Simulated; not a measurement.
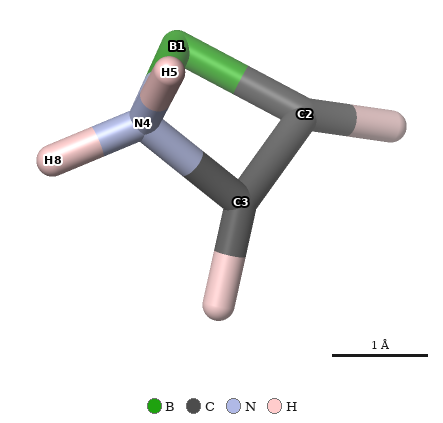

Figure 1. The structure as given in the input (stick view, seen at a tilt; atoms are numbered from 1 in the order of the input). Bond lengths as drawn: B–C 1.52 Å, B–N 1.70 Å, C–C 1.40 Å, C–H 1.10 to 1.11 Å, C–N 1.46 Å and H–N 1.02 to 1.03 Å.

# C2H4BN: geometry relaxation

C2H4BN, computed with RKS PBE0-D4/def2-TZVP.

Figures and captions count atoms from 1; the log counts them from 0 in places.

Output
```
Functional definition: PBE0
  name "PBE0"
  cite "Adamo & Barone, J. Chem. Phys. 110, 6158 (1999) doi:10.1063/1.478522"
  cite "Perdew, Burke & Ernzerhof, Phys. Rev. Lett. 77, 3865 (1996) doi:10.1103/PhysRevLett.77.3865"
  parent pbe
  parameter a = 0.25
  parameter kappa = 0.804
  parameter beta = 0.06672455060314922
  exchange = (1 - a)*pbe_x(kappa = kappa, mu = beta*pi^2/3) + a*exact_x
  correlation = pbe_c(beta = beta)
860 factors; their error is unknown
mean field evaluation 1: about -4289.2041 eV, gradient 5.9e1 eV
mean field evaluation 2: about -4280.2829 eV, gradient 8.1e1 eV
mean field evaluation 4: about -4297.0133 eV, gradient 1.1e1 eV
mean field evaluation 8: about -4297.3559 eV, gradient 1.4e-1 eV
mean field evaluation 16: about -4297.3476 eV, gradient 8.9e-4 eV
mean field -4297.34758557 eV, -157.9246109229 hartree, gradient 4.1e-5 eV, S^2 0.000000; 0 other end points of the search recorded, 0 dependent functions left out
the calculation of the forces begins
reference -4297.34761243 eV, -157.9246119099 hartree; 14, 14 occupied and 134, 134 virtual orbitals, 860 factors
relax step   1: F+E_penalty+E_count = -4297.45939704 eV  Δ(F+E_penalty+E_count) = +0.000e0 eV  max|allowed force component| = 7.197e-1 eV/Å  Δτ_max = 0.0000 Å  (31 SCF iters, accepted)
these checks for a lower state are left out or cut short: starts, cluster_reference, orbital_swaps, neighbouring_geometries, increment
860 factors; their error is unknown
mean field -4297.39552662 eV, -157.9263727238 hartree, gradient 1.9e-5 eV, S^2 0.000000; 0 other end points of the search recorded, 0 dependent functions left out
the calculation of the forces begins
reference -4297.39555331 eV, -157.9263737047 hartree; 14, 14 occupied and 134, 134 virtual orbitals, 860 factors
relax step   2: F+E_penalty+E_count = -4297.50688996 eV  Δ(F+E_penalty+E_count) = -4.749e-2 eV  max|allowed force component| = 3.579e-1 eV/Å  Δτ_max = 0.0321 Å  (35 SCF iters, accepted)
these checks for a lower state are left out or cut short: starts, cluster_reference, orbital_swaps, neighbouring_geometries, increment
860 factors; their error is unknown
mean field evaluation 32: about -4297.4067 eV, gradient 1.9e-5 eV
mean field -4297.40670724 eV, -157.9267836043 hartree, gradient 2.0e-5 eV, S^2 0.000000; 0 other end points of the search recorded, 0 dependent functions left out
the calculation of the forces begins
reference -4297.40673388 eV, -157.9267845833 hartree; 14, 14 occupied and 134, 134 virtual orbitals, 860 factors
relax step   3: F+E_penalty+E_count = -4297.51767595 eV  Δ(F+E_penalty+E_count) = -1.079e-2 eV  max|allowed force component| = 1.499e-1 eV/Å  Δτ_max = 0.0286 Å  (35 SCF iters, accepted)
these checks for a lower state are left out or cut short: starts, cluster_reference, orbital_swaps, neighbouring_geometries, increment
860 factors; their error is unknown
mean field -4297.40587656 eV, -157.9267530772 hartree, gradient 1.7e-5 eV, S^2 0.000000; 0 other end points of the search recorded, 0 dependent functions left out
the calculation of the forces begins
reference -4297.40590318 eV, -157.9267540554 hartree; 14, 14 occupied and 134, 134 virtual orbitals, 860 factors
relax step   4: F+E_penalty+E_count = -4297.51803346 eV  Δ(F+E_penalty+E_count) = -3.575e-4 eV  max|allowed force component| = 2.714e-1 eV/Å  Δτ_max = 0.0202 Å  (33 SCF iters, accepted)
these checks for a lower state are left out or cut short: starts, cluster_reference, orbital_swaps, neighbouring_geometries, increment
860 factors; their error is unknown
mean field -4297.40925514 eV, -157.9268772380 hartree, gradient 1.4e-5 eV, S^2 0.000000; 0 other end points of the search recorded, 0 dependent functions left out
the calculation of the forces begins
reference -4297.40928175 eV, -157.9268782158 hartree; 14, 14 occupied and 134, 134 virtual orbitals, 860 factors
relax step   5: F+E_penalty+E_count = -4297.52118492 eV  Δ(F+E_penalty+E_count) = -3.151e-3 eV  max|allowed force component| = 6.952e-2 eV/Å  Δτ_max = 0.0162 Å  (34 SCF iters, accepted)
these checks for a lower state are left out or cut short: starts, cluster_reference, orbital_swaps, neighbouring_geometries, increment
860 factors; their error is unknown
mean field -4297.39774716 eV, -157.9264543273 hartree, gradient 2.5e-5 eV, S^2 0.000000; 0 other end points of the search recorded, 0 dependent functions left out
the calculation of the forces begins
reference -4297.39777387 eV, -157.9264553090 hartree; 14, 14 occupied and 134, 134 virtual orbitals, 860 factors
relax step   6: F+E_penalty+E_count = -4297.51055786 eV  Δ(F+E_penalty+E_count) = +1.063e-2 eV  max|allowed force component| = 3.047e-1 eV/Å  Δτ_max = 0.0446 Å  (34 SCF iters, rejected (line search))
these checks for a lower state are left out or cut short: starts, cluster_reference, orbital_swaps, neighbouring_geometries, increment
860 factors; their error is unknown
mean field -4297.40973126 eV, -157.9268947350 hartree, gradient 1.3e-5 eV, S^2 0.000000; 0 other end points of the search recorded, 0 dependent functions left out
the calculation of the forces begins
reference -4297.40975789 eV, -157.9268957134 hartree; 14, 14 occupied and 134, 134 virtual orbitals, 860 factors
relax step   7: F+E_penalty+E_count = -4297.52212909 eV  Δ(F+E_penalty+E_count) = -9.442e-4 eV  max|allowed force component| = 4.549e-2 eV/Å  Δτ_max = 0.0127 Å  (34 SCF iters, accepted)
these checks for a lower state are left out or cut short: starts, cluster_reference, orbital_swaps, neighbouring_geometries, increment
860 factors; their error is unknown
mean field evaluation 64: about -4297.4094 eV, gradient 4.6e-1 eV
mean field -4297.40967989 eV, -157.9268928472 hartree, gradient 2.7e-5 eV, S^2 0.000000; 0 other end points of the search recorded, 0 dependent functions left out
the calculation of the forces begins
reference -4297.40970652 eV, -157.9268938256 hartree; 14, 14 occupied and 134, 134 virtual orbitals, 860 factors
relax step   8: F+E_penalty+E_count = -4297.52227207 eV  Δ(F+E_penalty+E_count) = -1.430e-4 eV  max|allowed force component| = 4.167e-2 eV/Å  Δτ_max = 0.0054 Å  (34 SCF iters, accepted)
these checks for a lower state are left out or cut short: starts, cluster_reference, orbital_swaps, neighbouring_geometries, increment
860 factors; their error is unknown
mean field -4297.40962643 eV, -157.9268908823 hartree, gradient 2.6e-5 eV, S^2 0.000000; 0 other end points of the search recorded, 0 dependent functions left out
the calculation of the forces begins
reference -4297.40965305 eV, -157.9268918606 hartree; 14, 14 occupied and 134, 134 virtual orbitals, 860 factors
relax step   9: F+E_penalty+E_count = -4297.52236800 eV  Δ(F+E_penalty+E_count) = -9.593e-5 eV  max|allowed force component| = 1.219e-2 eV/Å  Δτ_max = 0.0035 Å  (34 SCF iters, accepted)
these checks for a lower state are left out or cut short: starts, cluster_reference, orbital_swaps, neighbouring_geometries, increment
860 factors; their error is unknown
mean field -4297.40962659 eV, -157.9268908882 hartree, gradient 2.5e-5 eV, S^2 0.000000; 0 other end points of the search recorded, 0 dependent functions left out
the calculation of the forces begins
reference -4297.40965321 eV, -157.9268918664 hartree; 14, 14 occupied and 134, 134 virtual orbitals, 860 factors
relax step  10: F+E_penalty+E_count = -4297.52237977 eV  Δ(F+E_penalty+E_count) = -1.178e-5 eV  max|allowed force component| = 7.162e-3 eV/Å  Δτ_max = 0.0006 Å  (34 SCF iters, accepted)
these checks for a lower state are left out or cut short: starts, cluster_reference, orbital_swaps, neighbouring_geometries, increment
860 factors; their error is unknown
mean field -4297.40964016 eV, -157.9268913871 hartree, gradient 2.5e-5 eV, S^2 0.000000; 0 other end points of the search recorded, 0 dependent functions left out
the calculation of the forces begins
reference -4297.40966678 eV, -157.9268923652 hartree; 14, 14 occupied and 134, 134 virtual orbitals, 860 factors
relax step  11: F+E_penalty+E_count = -4297.52237979 eV  Δ(F+E_penalty+E_count) = -1.273e-8 eV  max|allowed force component| = 5.964e-3 eV/Å  Δτ_max = 0.0008 Å  (34 SCF iters, accepted)
these checks for a lower state are left out or cut short: starts, cluster_reference, orbital_swaps, neighbouring_geometries, increment
860 factors; their error is unknown
mean field evaluation 96: about -4297.4096 eV, gradient 2.5e-5 eV
mean field -4297.40963265 eV, -157.9268911111 hartree, gradient 2.5e-5 eV, S^2 0.000000; 0 other end points of the search recorded, 0 dependent functions left out
the calculation of the forces begins
reference -4297.40965927 eV, -157.9268920892 hartree; 14, 14 occupied and 134, 134 virtual orbitals, 860 factors
relax step  12: F+E_penalty+E_count = -4297.52238215 eV  Δ(F+E_penalty+E_count) = -2.362e-6 eV  max|allowed force component| = 1.353e-3 eV/Å  Δτ_max = 0.0004 Å  (34 SCF iters, accepted)
```

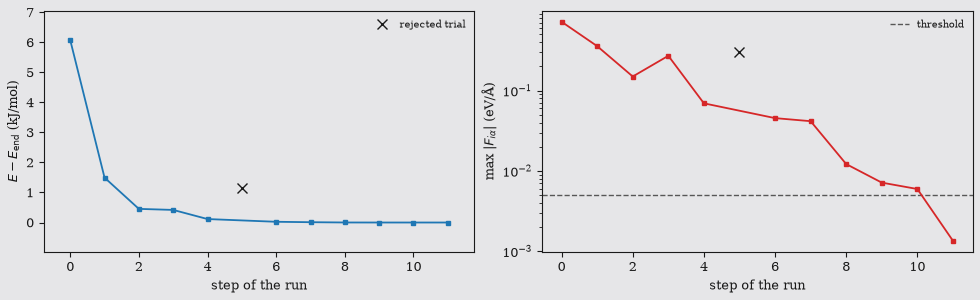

Figure 2. Progress of the relaxation, step by step (the first geometry is step 0 here and step 1 in the log).

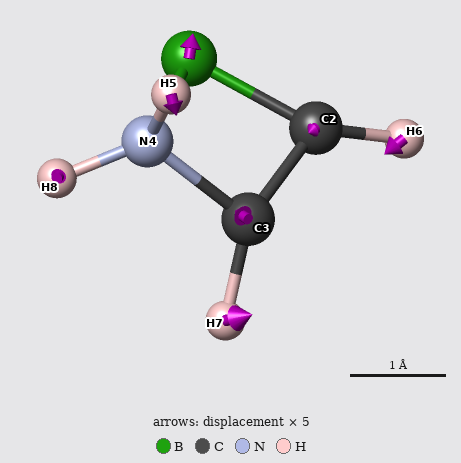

Figure 3. The starting structure with the displacements as pink arrows, magnified 5 times (ball-and-stick view, seen at a tilt). The two geometries are laid on each other by the best rigid fit. The atom that moves furthest after the best rigid fit is H7 (0.076 Å). Largest moves by element: H 0.076 Å, B 0.055 Å, C 0.048 Å, N 0.007 Å. Among the contacts that change: C2–C3 1.399 → 1.360 Å, B1–N4 1.696 → 1.729 Å, C3–H7 1.112 → 1.090 Å, C3–N4 1.456 → 1.437 Å. Among the angles that change: C2–B1–N4 86.1° → 83.5°, N4–C3–H7 117.0° → 119.2°. Over 11 geometry steps the energy falls by 6.08 kJ/mol. The largest force component goes from 0.72 to 0.0014 eV/Å. The line search rejected the trial step at point 5 (counted from 0) and went back. (Atoms are counted from 1 in the order of the input.)

```
860 factors; their error is unknown
mean field -4297.40963265 eV, -157.9268911111 hartree, gradient 2.5e-5 eV, S^2 0.000000; 1 other end points of the search recorded, 0 dependent functions left out
the calculation of the forces begins
reference -4297.40965927 eV, -157.9268920892 hartree; 14, 14 occupied and 134, 134 virtual orbitals, 860 factors
Total energy: -4297.52240876 eV, -157.9310355567 hartree
Atom 0 at    -0.927351     0.577263    -0.200183 Å, force     0.000882    -0.000000     0.000578 eV/Å
Atom 1 at     0.383551     0.926310     0.522065 Å, force    -0.000775    -0.000098    -0.000075 eV/Å
Atom 2 at     0.746925    -0.364751     0.296856 Å, force    -0.001353    -0.000446     0.000039 eV/Å
Atom 3 at    -0.521522    -1.038885     0.261882 Å, force     0.000884     0.000799    -0.000484 eV/Å
Atom 4 at    -0.898604    -1.279752     1.166163 Å, force    -0.000034     0.000023     0.000159 eV/Å
Atom 5 at     1.013471     1.790473     0.660537 Å, force    -0.000091     0.000344    -0.000088 eV/Å
Atom 6 at     1.613037    -0.838447    -0.165469 Å, force     0.000172    -0.000620    -0.000254 eV/Å
Atom 7 at    -0.665222    -1.786200    -0.408905 Å, force     0.000314    -0.000003     0.000124 eV/Å
Dipole moment:     0.424682    -0.852892     0.398851 e Å
```

Trajectory as extended XYZ (Å, eV, eV/Å), 12 frames, from step=1 to step=12
```
8
Properties=species:S:1:pos:R:3:forces:R:3 step=1 energy=-4297.45940
B    -0.8854    0.5468   -0.2166    0.1619  -0.0587   0.0911
C     0.3835    0.9499    0.5251    0.4269  -0.7197  -0.0184
C     0.7710   -0.3810    0.3354   -0.2551   0.5708  -0.4166
N    -0.5264   -1.0383    0.2668   -0.0173  -0.2806   0.1918
H    -0.9437   -1.2703    1.1738    0.3345   0.1788  -0.5590
H     1.0062    1.8356    0.6904   -0.3279  -0.5236  -0.1485
H     1.6023   -0.8443   -0.2405   -0.4484   0.2726   0.4522
H    -0.6633   -1.8125   -0.4014    0.1255   0.5603   0.4074
8
Properties=species:S:1:pos:R:3:forces:R:3 step=2 energy=-4297.50689
B    -0.8894    0.5475   -0.2155   -0.0395  -0.0203   0.0100
C     0.3792    0.9353    0.5287    0.3109  -0.3579   0.0012
C     0.7629   -0.3762    0.3254   -0.2378   0.3543  -0.1758
N    -0.5254   -1.0322    0.2655    0.0591  -0.1620   0.0547
H    -0.9232   -1.2663    1.1677    0.0951   0.0657  -0.1470
H     1.0036    1.8061    0.6781   -0.0873  -0.1130  -0.0336
H     1.5983   -0.8341   -0.2191   -0.1304   0.0731   0.1952
H    -0.6615   -1.7941   -0.3978    0.0299   0.1600   0.0953
8
Properties=species:S:1:pos:R:3:forces:R:3 step=3 energy=-4297.51768
B    -0.9017    0.5497   -0.2041   -0.1499   0.0759  -0.1075
C     0.3818    0.9293    0.5231    0.1047  -0.0394   0.1021
C     0.7530   -0.3688    0.3140   -0.0309   0.0356  -0.0745
N    -0.5257   -1.0316    0.2623    0.0699  -0.0498   0.0672
H    -0.9080   -1.2708    1.1642   -0.0190  -0.0075   0.0366
H     1.0079    1.7938    0.6675   -0.0017   0.0347  -0.0064
H     1.6004   -0.8317   -0.1906    0.0399  -0.0349   0.0229
H    -0.6636   -1.7839   -0.4034   -0.0130  -0.0147  -0.0404
8
Properties=species:S:1:pos:R:3:forces:R:3 step=4 energy=-4297.51803
B    -0.9192    0.5560   -0.1963    0.0741   0.0944   0.0119
C     0.3825    0.9260    0.5334   -0.0951  -0.2714  -0.1604
C     0.7562   -0.3677    0.3089   -0.1859   0.1545   0.0168
N    -0.5212   -1.0321    0.2621    0.0320  -0.0333   0.0479
H    -0.9062   -1.2733    1.1615   -0.0012  -0.0423   0.0650
H     1.0072    1.7890    0.6498    0.1377   0.2006   0.0894
H     1.6104   -0.8373   -0.1756    0.0542  -0.0146  -0.0100
H    -0.6654   -1.7745   -0.4108   -0.0157  -0.0878  -0.0607
8
Properties=species:S:1:pos:R:3:forces:R:3 step=5 energy=-4297.52118
B    -0.9169    0.5611   -0.2066   -0.0233   0.0695   0.0198
C     0.3823    0.9256    0.5255   -0.0121  -0.0141  -0.0394
C     0.7511   -0.3650    0.2993   -0.0622  -0.0192   0.0497
N    -0.5233   -1.0341    0.2628    0.0599  -0.0268  -0.0305
H    -0.8995   -1.2734    1.1672   -0.0098  -0.0077   0.0316
H     1.0086    1.7899    0.6659    0.0320   0.0578   0.0053
H     1.6105   -0.8367   -0.1752    0.0243  -0.0147  -0.0073
H    -0.6686   -1.7815   -0.4060   -0.0090  -0.0448  -0.0293
8
Properties=species:S:1:pos:R:3:forces:R:3 step=6 energy=-4297.51056 accepted=F
B    -0.9372    0.5752   -0.1695   -0.0478   0.0126  -0.2250
C     0.3889    0.9373    0.5043   -0.0201  -0.0886   0.2522
C     0.7489   -0.3598    0.3169    0.0505  -0.1625  -0.3047
N    -0.5194   -1.0349    0.2599   -0.1381   0.0905   0.2738
H    -0.8929   -1.3065    1.1567   -0.0414   0.0003   0.0266
H     1.0159    1.8020    0.6366    0.0227   0.0546   0.0057
H     1.5993   -0.8609   -0.1433    0.1532   0.0999  -0.0114
H    -0.6592   -1.7665   -0.4285    0.0210  -0.0068  -0.0172
8
Properties=species:S:1:pos:R:3:forces:R:3 step=7 energy=-4297.52213
B    -0.9240    0.5699   -0.2009   -0.0163   0.0308  -0.0044
C     0.3835    0.9273    0.5215    0.0037   0.0023   0.0059
C     0.7490   -0.3638    0.2988   -0.0268  -0.0455   0.0015
N    -0.5227   -1.0363    0.2623    0.0286   0.0003  -0.0010
H    -0.8969   -1.2809    1.1666   -0.0086   0.0027   0.0090
H     1.0116    1.7922    0.6612    0.0021   0.0098  -0.0039
H     1.6115   -0.8408   -0.1663    0.0149   0.0116  -0.0035
H    -0.6677   -1.7817   -0.4102    0.0023  -0.0120  -0.0036
8
Properties=species:S:1:pos:R:3:forces:R:3 step=8 energy=-4297.52227
B    -0.9263    0.5740   -0.2009    0.0002   0.0177  -0.0007
C     0.3834    0.9268    0.5213   -0.0038   0.0220   0.0134
C     0.7475   -0.3640    0.2979   -0.0079  -0.0417  -0.0064
N    -0.5226   -1.0369    0.2621    0.0236  -0.0096   0.0026
H    -0.8989   -1.2802    1.1661   -0.0001   0.0063   0.0072
H     1.0135    1.7904    0.6618   -0.0035   0.0094  -0.0074
H     1.6114   -0.8393   -0.1672    0.0033   0.0065   0.0054
H    -0.6638   -1.7848   -0.4081   -0.0118  -0.0105  -0.0140
8
Properties=species:S:1:pos:R:3:forces:R:3 step=9 energy=-4297.52237
B    -0.9274    0.5772   -0.2003    0.0003   0.0000   0.0022
C     0.3833    0.9268    0.5221    0.0076  -0.0121  -0.0033
C     0.7470   -0.3644    0.2971   -0.0122  -0.0005   0.0038
N    -0.5220   -1.0384    0.2620    0.0110  -0.0018  -0.0008
H    -0.8985   -1.2810    1.1662    0.0011   0.0063  -0.0004
H     1.0139    1.7906    0.6602   -0.0027   0.0023  -0.0004
H     1.6127   -0.8391   -0.1654   -0.0019   0.0057   0.0016
H    -0.6646   -1.7858   -0.4089   -0.0033   0.0001  -0.0028
8
Properties=species:S:1:pos:R:3:forces:R:3 step=10 energy=-4297.52238
B    -0.9275    0.5774   -0.2000   -0.0004  -0.0005   0.0001
C     0.3834    0.9264    0.5220    0.0061   0.0028   0.0002
C     0.7468   -0.3647    0.2969   -0.0005   0.0000   0.0007
N    -0.5217   -1.0386    0.2619   -0.0013  -0.0072  -0.0010
H    -0.8985   -1.2805    1.1662    0.0007   0.0029  -0.0017
H     1.0137    1.7905    0.6601   -0.0033  -0.0020   0.0001
H     1.6130   -0.8387   -0.1651   -0.0008   0.0016   0.0000
H    -0.6650   -1.7859   -0.4091   -0.0004   0.0023   0.0015
8
Properties=species:S:1:pos:R:3:forces:R:3 step=11 energy=-4297.52238
B    -0.9275    0.5773   -0.2001   -0.0023   0.0014  -0.0018
C     0.3834    0.9263    0.5221    0.0029  -0.0015  -0.0006
C     0.7467   -0.3647    0.2965    0.0018  -0.0005   0.0038
N    -0.5216   -1.0389    0.2617    0.0028   0.0056   0.0060
H    -0.8983   -1.2797    1.1661   -0.0011  -0.0005  -0.0002
H     1.0136    1.7904    0.6606   -0.0017   0.0000  -0.0001
H     1.6131   -0.8386   -0.1651   -0.0007   0.0008  -0.0018
H    -0.6651   -1.7862   -0.4088   -0.0018  -0.0053  -0.0053
8
Properties=species:S:1:pos:R:3:forces:R:3 step=12 energy=-4297.52238
B    -0.9274    0.5773   -0.2002    0.0009   0.0000   0.0006
C     0.3836    0.9263    0.5221   -0.0008  -0.0001  -0.0001
C     0.7469   -0.3648    0.2969   -0.0014  -0.0004   0.0000
N    -0.5215   -1.0389    0.2619    0.0009   0.0008  -0.0005
H    -0.8986   -1.2798    1.1662    0.0000   0.0000   0.0002
H     1.0135    1.7905    0.6605   -0.0001   0.0003  -0.0001
H     1.6130   -0.8384   -0.1655    0.0002  -0.0006  -0.0003
H    -0.6652   -1.7862   -0.4089    0.0003   0.0000   0.0001
```

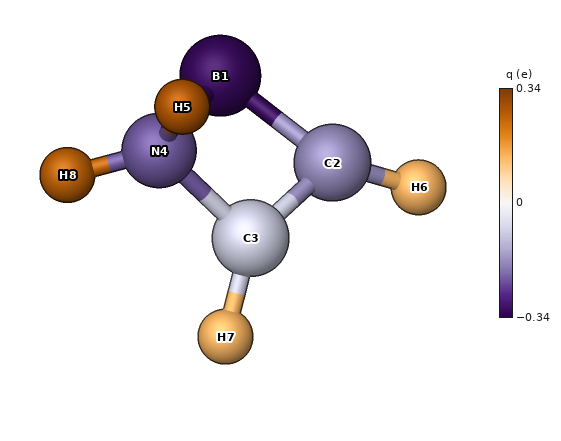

Figure 4. Mulliken charges, as the colour of each atom (ball-and-stick view, seen at a tilt; atoms are numbered from 1 in the order of the input). By element: B −0.32, C −0.17 to −0.08, N −0.22 and H +0.13 to +0.27 e.

This output came from the following input.

The input
```yaml
crystal:
  periodic: [false, false, false]
  atoms:
    - {symbol: B, position_ang: [-0.885402, 0.546813, -0.216608]}
    - {symbol: C, position_ang: [0.383503, 0.949854, 0.525068]}
    - {symbol: C, position_ang: [0.771039, -0.381015, 0.335435]}
    - {symbol: N, position_ang: [-0.526415, -1.038271, 0.266780]}
    - {symbol: H, position_ang: [-0.943696, -1.270304, 1.173766]}
    - {symbol: H, position_ang: [1.006201, 1.835643, 0.690427]}
    - {symbol: H, position_ang: [1.602313, -0.844254, -0.240539]}
    - {symbol: H, position_ang: [-0.663259, -1.812455, -0.401383]}
basis:
  gaussian: {orbitals: def2-TZVP}
hamiltonian: {xc: pbe0, dispersion: d4}
relax: {f_tol: 0.005, max_steps: 200}
```

Run as:
```bash
dft run in.yaml --threads 2 --pin off --events-out ev --progress --plain --max-ram 4352MiB
```

Key numbers

- outcome: converged
- total energy: −4297.5224 eV
- mean-field energy: −4297.4097 eV
- dispersion energy: −0.1127 eV
- SCF solution under orbital rotations: stable
- largest force (length of the vector) at the end: 0.001 eV/Å
- dipole moment: 4.96 D
- hardware: 2 threads of Arm Neoverse V1, 23 GiB of memory available, shared host
- wall time: 33 s (CPU time 63 s)
- peak memory: 0.25 GiB
